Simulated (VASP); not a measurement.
# Sb2Pt (Geversite): formation energy of S on the Pt site, part 3 of 6

How easily does S on the Pt site form in Sb2Pt (Geversite)? The host is relaxed first, then a supercell is run with and without the defect. The start is a cell from a database of measured crystal structures.

VASP 6.6.1, plane waves and PAW; the level of theory is named at each step.

So far. Step 2 (The host at zero pressure): The run ended after 3 ionic steps, 0.002 eV below its first step, once forces and stress met EDIFFG = -0.03. Step 3 (The perfect supercell): The host is treated as a metal, as its relaxation found a gap under 0.3 eV or none, and only the neutral defect is run.

**4. Relaxing the atoms**

This step: SCAN; plane waves and PAW (S) (VASP 6.6.1).

System of this step: S8. The cell holds 8 atoms: 8 S. Its edges and angles: a = 14.000 Å, b = 14.500 Å, c = 11.000 Å, α = 90.0°, β = 90.0°, γ = 90.0°. Vacuum lies along a, b and c.

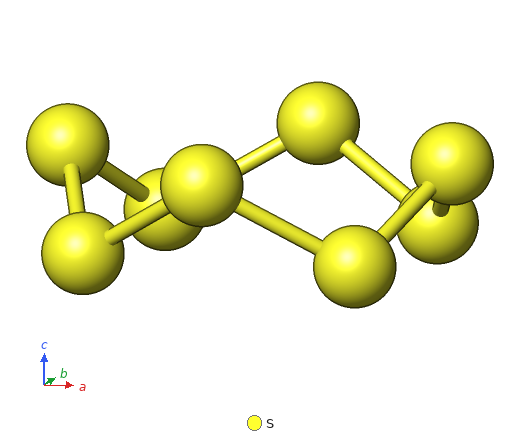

The cell of this step (sulfur yellow).

The reference for S is the S8 molecule, relaxed in a box at the cutoff of the large cell.

INCAR

```
SYSTEM = S
PREC = Normal
ENCUT = 300
EDIFF = 1E-05
NELM = 120
ISMEAR = 0
SIGMA = 0.01
LREAL = Auto
ALGO = Normal
METAGGA = SCAN
LASPH = .TRUE.
NBANDS = 32
LORBIT = 11
LWAVE = .FALSE.
LCHARG = .FALSE.
NCORE = 4
IBRION = 2
NSW = 30
ISIF = 2
EDIFFG = -0.03
POTIM = 0.4
MAXMIX = 40
ISYM = 0
```

POSCAR

```
S
1.0
   14.0000000000      0.0000000000      0.0000000000
    0.0000000000     14.5000000000      0.0000000000
    0.0000000000      0.0000000000     11.0000000000
S
8
Direct
    0.6692857100      0.5000000000      0.5454545500
    0.6197030800      0.6155753800      0.4545454500
    0.5000000000      0.6634482800      0.5454545500
    0.3802969200      0.6155753800      0.4545454500
    0.3307142900      0.5000000000      0.5454545500
    0.3802969200      0.3844246200      0.4545454500
    0.5000000000      0.3365517200      0.5454545500
    0.6197030800      0.3844246200      0.4545454500
```

KPOINTS

```
Automatic mesh
0
Gamma
1 1 1
0 0 0
```

The projector-augmented-wave data sets are S (PBE family, release 64).

Run with:

```
mpirun -np 4 vasp_gam
```

Output:

```text
[banner, memory and clock lines left out]
running    4 mpi-ranks, on    1 nodes
 distrk:  each k-point on    4 cores,    1 groups
 distr:  one band on    4 cores,    1 groups

 POSCAR found type information on POSCAR S
 POSCAR found :  1 types and       8 ions
|                                                                             |
|               ----> ADVICE to this user running VASP <----                  |
|                                                                             |
|     You have a (more or less) 'small supercell' and for smaller cells       |
|     it is recommended to use the reciprocal-space projection scheme!        |
|     The real-space optimization is not efficient for small cells and it     |
|     is also less accurate ...                                               |
|     Therefore, set LREAL=.FALSE. in the INCAR file.                         |
|                                                                             |

 [... a notice as in an earlier step ...]

 LDA part: xc-table for (None), standard interpolation
 POSCAR, INCAR and KPOINTS ok, starting setup
 FFT: planning ... GRIDC
 FFT: planning ... GRID_SOFT
 FFT: planning ... GRID
 WAVECAR not read
 entering main loop
       N       E                     dE             d eps       ncg     rms          rms(c)
DAV:   1     0.340919521521E+03    0.34092E+03   -0.10711E+04    80   0.625E+02
DAV:   2     0.218415439907E+02   -0.31908E+03   -0.30357E+03   120   0.135E+02
DAV:   3    -0.817506820500E+02   -0.10359E+03   -0.10314E+03    88   0.883E+01
DAV:   4    -0.878169348044E+02   -0.60663E+01   -0.59540E+01    80   0.265E+01
DAV:   5    -0.879099495884E+02   -0.93015E-01   -0.92441E-01    72   0.359E+00    0.297E+01
DAV:   6    -0.764475252070E+02    0.11462E+02   -0.99956E-01    72   0.599E+00    0.197E+01
DAV:   7    -0.765817892746E+02   -0.13426E+00   -0.53817E-01    72   0.413E+00    0.233E+00
DAV:   8    -0.765843290297E+02   -0.25398E-02   -0.27882E-02    80   0.990E-01    0.880E-01
DAV:   9    -0.765884000485E+02   -0.40710E-02   -0.29540E-03    72   0.311E-01    0.225E-01
DAV:  10    -0.765953719651E+02   -0.69719E-02   -0.43310E-03    80   0.395E-01    0.120E-01
DAV:  11    -0.765973740852E+02   -0.20021E-02   -0.58117E-04    80   0.132E-01    0.623E-02
DAV:  12    -0.765995992057E+02   -0.22251E-02   -0.10389E-03    72   0.179E-01    0.461E-02
DAV:  13    -0.766001617202E+02   -0.56251E-03   -0.14857E-04    80   0.811E-02    0.190E-02
DAV:  14    -0.766010942988E+02   -0.93258E-03   -0.20986E-04    72   0.890E-02    0.186E-02
DAV:  15    -0.766014216316E+02   -0.32733E-03   -0.13424E-04    72   0.762E-02    0.103E-02
DAV:  16    -0.766015892761E+02   -0.16764E-03   -0.66134E-05    56   0.650E-02    0.904E-03
DAV:  17    -0.766017232782E+02   -0.13400E-03   -0.58425E-05    64   0.594E-02    0.382E-03
DAV:  18    -0.766018794033E+02   -0.15613E-03   -0.29933E-05    56   0.447E-02    0.301E-03
DAV:  19    -0.766019784972E+02   -0.99094E-04   -0.17887E-05    48   0.355E-02    0.230E-03
DAV:  20    -0.766020715424E+02   -0.93045E-04   -0.22056E-05    56   0.383E-02    0.158E-03
DAV:  21    -0.766020306056E+02    0.40937E-04   -0.76621E-06    40   0.240E-02    0.148E-03
DAV:  22    -0.766020127196E+02    0.17886E-04   -0.55066E-06    40   0.202E-02    0.126E-03
DAV:  23    -0.766020124934E+02    0.22620E-06   -0.39973E-06    40   0.171E-02
   1 F= -.76602012E+02 E0= -.76602012E+02  d E =-.766020E+02
 curvature:   0.00 expect dE= 0.000E+00 dE for cont linesearch  0.000E+00
 trial: gam= 0.00000 g(F)=  0.129E+00 g(S)=  0.000E+00 ort = 0.000E+00 (trialstep = 0.100E+01)
 search vector abs. value=  0.129E+00
 bond charge predicted
       N       E                     dE             d eps       ncg     rms          rms(c)
DAV:   1    -0.765720627701E+02    0.29950E-01   -0.58742E+00    64   0.104E+01    0.305E+00
DAV:   2    -0.766586238590E+02   -0.86561E-01   -0.47470E-01    80   0.323E+00    0.751E-01
DAV:   3    -0.766702941960E+02   -0.11670E-01   -0.18411E-02    80   0.866E-01    0.776E-01
DAV:   4    -0.766658380502E+02    0.44561E-02   -0.30060E-03    72   0.340E-01    0.326E-01
DAV:   5    -0.766689814294E+02   -0.31434E-02   -0.28748E-03    72   0.374E-01    0.131E-01
DAV:   6    -0.766711639871E+02   -0.21826E-02   -0.13193E-03    72   0.278E-01    0.118E-01
DAV:   7    -0.766713700461E+02   -0.20606E-03   -0.21162E-04    80   0.117E-01    0.105E-01
DAV:   8    -0.766716057888E+02   -0.23574E-03   -0.21575E-04    64   0.129E-01    0.615E-02
DAV:   9    -0.766717572109E+02   -0.15142E-03   -0.51798E-04    64   0.206E-01    0.399E-02
DAV:  10    -0.766720288332E+02   -0.27162E-03   -0.75412E-05    64   0.721E-02    0.335E-02
DAV:  11    -0.766723037757E+02   -0.27494E-03   -0.50845E-05    56   0.643E-02    0.211E-02
DAV:  12    -0.766723593936E+02   -0.55618E-04   -0.51512E-05    56   0.655E-02    0.759E-03
DAV:  13    -0.766723750045E+02   -0.15611E-04   -0.37782E-05    56   0.553E-02    0.776E-03
DAV:  14    -0.766722890808E+02    0.85924E-04   -0.12397E-05    40   0.319E-02    0.979E-03
DAV:  15    -0.766723361319E+02   -0.47051E-04   -0.17895E-05    48   0.372E-02    0.473E-03
DAV:  16    -0.766722708044E+02    0.65328E-04   -0.15613E-05    48   0.358E-02    0.291E-03
DAV:  17    -0.766723275941E+02   -0.56790E-04   -0.66119E-06    40   0.231E-02    0.231E-03
DAV:  18    -0.766723220208E+02    0.55733E-05   -0.49317E-06    40   0.190E-02
   2 F= -.76672322E+02 E0= -.76672322E+02  d E =-.703095E-01
[...]
3 F= -.76672322E+02 E0= -.76672322E+02  d E =-.703091E-01
[...]
4 F= -.76672571E+02 E0= -.76672571E+02  d E =-.248985E-03
[...]
5 F= -.76672693E+02 E0= -.76672693E+02  d E =-.371506E-03
 curvature:  -0.94 expect dE=-0.213E-03 dE for cont linesearch -0.846E-06
 trial: gam= 0.72180 g(F)=  0.227E-03 g(S)=  0.000E+00 ort =-0.175E-04 (trialstep = 0.106E+01)
 search vector abs. value=  0.379E-03
 bond charge predicted
       N       E                     dE             d eps       ncg     rms          rms(c)
DAV:   1    -0.766728129777E+02   -0.12286E-03   -0.18881E-02    64   0.592E-01    0.924E-02
DAV:   2    -0.766726146753E+02    0.19830E-03   -0.16403E-03    80   0.230E-01    0.621E-02
DAV:   3    -0.766726941612E+02   -0.79486E-04   -0.29694E-04    72   0.141E-01    0.424E-02
DAV:   4    -0.766726419389E+02    0.52222E-04   -0.82316E-05    72   0.763E-02    0.337E-02
DAV:   5    -0.766725608436E+02    0.81095E-04   -0.48193E-05    56   0.617E-02    0.261E-02
DAV:   6    -0.766724990096E+02    0.61834E-04   -0.37595E-05    56   0.544E-02    0.230E-02
DAV:   7    -0.766724826359E+02    0.16374E-04   -0.23526E-05    48   0.437E-02    0.244E-02
DAV:   8    -0.766725104834E+02   -0.27848E-04   -0.18096E-05    48   0.388E-02    0.250E-02
DAV:   9    -0.766725046276E+02    0.58559E-05   -0.72453E-06    40   0.243E-02
   6 F= -.76672505E+02 E0= -.76672505E+02  d E =0.188497E-03
 trial-energy change:    0.000188  1 .order   -0.000176   -0.000226   -0.000127
 step:   2.3934(harm=  2.3934)  dis= 0.00331  next Energy=   -76.672950 (dE=-0.257E-03)
 reached required accuracy - stopping structural energy minimisation
```

The job ended after 3.4 min (4 MPI ranks of AMD EPYC 7R43, shared host; peak memory 0.79 GiB; 11 min of CPU time).

From OUTCAR (step 4):

```text
 Found      1 irreducible k-points:

   k-points           NKPTS =      1   k-points in BZ     NKDIM =      1   number of bands    NBANDS=     32

   dimension x,y,z NGX =    60 NGY =   64 NGZ =   48
   dimension x,y,z NGXF=   120 NGYF=  128 NGZF=   96

   ENCUT  =  300.0 eV  22.05 Ry    4.70 a.u.  19.77 20.48 15.53*2*pi/ulx,y,z

   NELECT =      48.0000    total number of electrons

 E-fermi :  -5.9809

 k-point     1 :       0.0000    0.0000    0.0000
  band No.  band energies     occupation
    ...
     20      -6.4358      2.00000
     21      -6.4319      2.00000
     22      -6.1852      2.00000
     23      -6.1776      2.00000
     24      -6.0288      2.00000
     25      -2.1716      0.00000
     26      -2.1606      0.00000
     27      -1.8783      0.00000
     28      -0.8742      0.00000
     29      -0.8533      0.00000
    ...

  Total       -0.3900921     -0.4135358      0.1796667     -0.0000834     -0.0022618     -0.0020546
  in kB       -0.2798910     -0.2967119      0.1289108     -0.0000598     -0.0016228     -0.0014742
  external PRESSURE =      -0.1492307 kB  Pullay stress =       0.0000000 kB

  energy-cutoff  :      300.00
  volume of cell :     2233.00
      direct lattice vectors                 reciprocal lattice vectors
    14.000000000  0.000000000  0.000000000     0.071428571  0.000000000  0.000000000
     0.000000000 14.500000000  0.000000000     0.000000000  0.068965517  0.000000000
     0.000000000  0.000000000 11.000000000     0.000000000  0.000000000  0.090909091

 POSITION                                       TOTAL-FORCE (eV/Angst)
 -----------------------------------------------------------------------------------
      9.35256      7.24999      5.97998        -0.004333     -0.000572      0.022040
      8.66717      8.91415      5.02152        -0.008081      0.008704     -0.001274
      6.99995      9.61162      5.97699        -0.000217     -0.004205     -0.018987
      5.33277      8.91413      5.02150         0.008528      0.008081     -0.001864
      4.64764      7.24999      5.98007         0.004027     -0.000183      0.022746
      5.33272      5.58580      5.02144         0.008689     -0.007699     -0.001707
      6.99995      4.88853      5.97700         0.000137      0.002999     -0.019651
      8.66724      5.58579      5.02149        -0.008750     -0.007125     -0.001302
 -----------------------------------------------------------------------------------
    total drift:                                0.000816     -0.001969      0.106020

  FREE ENERGIE OF THE ION-ELECTRON SYSTEM (eV)
  ---------------------------------------------------
  free  energy   TOTEN  =       -76.6725046276 eV

  energy  without entropy=      -76.6725046276  energy(sigma->0) =      -76.67250463

 total charge
# of ion       s       p       d       tot
------------------------------------------
    1        1.367   2.294   0.000   3.662
    2        1.367   2.293   0.000   3.660
    3        1.367   2.291   0.000   3.658
    4        1.367   2.293   0.000   3.660
    5        1.367   2.294   0.000   3.662
    6        1.367   2.293   0.000   3.660
    7        1.367   2.291   0.000   3.658
    8        1.367   2.293   0.000   3.660
--------------------------------------------------
tot         10.938  18.341   0.000  29.279

[... 1 part as in an earlier step ...]

[... 3 further parts left out ...]
```

The steps of the relaxation:

```csv
step,energy less that of the first step (eV),largest force (eV/Å)
1,0.0000,0.6530
2,-0.0703,0.0441
3,-0.0703,0.0385
4,-0.0706,0.0300
5,-0.0707,0.0325
6,-0.0705,0.0231
```

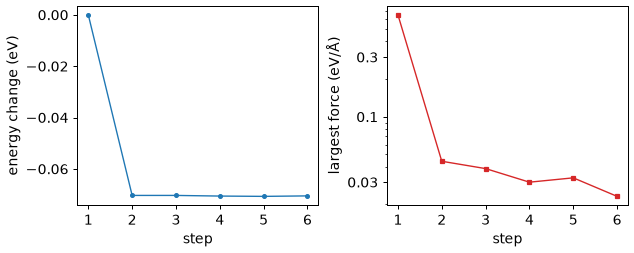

Energy and largest force along the relaxation.

The atoms that moved most (Å):

```csv
atom,dx,dy,dz,length
S5,0.018,0.000,-0.020,0.027
S1,-0.017,0.000,-0.020,0.027
S2,-0.009,-0.012,0.022,0.026
S4,0.009,-0.012,0.022,0.026
S8,-0.009,0.012,0.021,0.026
S6,0.009,0.012,0.021,0.026
S7,0.000,0.009,-0.023,0.025
S3,0.000,-0.008,-0.023,0.024
```

The relaxed structure:

```
S
1.0
    14.00000    0.00000    0.00000
     0.00000   14.50000    0.00000
     0.00000    0.00000   11.00000
S
8
Direct
  0.66804 0.50000 0.54363
  0.61908 0.61477 0.45650
  0.50000 0.66287 0.54336
  0.38091 0.61477 0.45650
  0.33197 0.50000 0.54364
  0.38091 0.38523 0.45649
  0.50000 0.33714 0.54336
  0.61909 0.38523 0.45650
```

Numbers from this step:

| Quantity | Value |
| --- | --- |
| electronic steps | 92 |
| electrons | 48 |
| free energy (TOTEN) | -76.6725 eV |
| gap between the highest filled and lowest empty level | 3.857 eV |

The run ended after 6 ionic steps, 0.070 eV below its first step, once the forces on the free atoms met EDIFFG = -0.03.

Energy at zero smearing: -76.67250 eV.

[end of part 3 of 6]

[Lines on the potential files, build, host, timing and source positions are cut from VASP's logs without a mark.]

[Logs are printed without paths, hosts, clocks, repeated set-up lines and the standing remarks that a program may print on its own settings, such as how far it seeks lower states.]

[Hosts, paths, dates, database ids (printed as entryN), source tags and the programs' standing remarks are cut or masked in the printed files.]

[Runs that stopped without an error message from VASP are left out.]

[In band tables of VASP the shares of atoms and orbitals are scaled to a sum of 1 inside the atoms' spheres.]
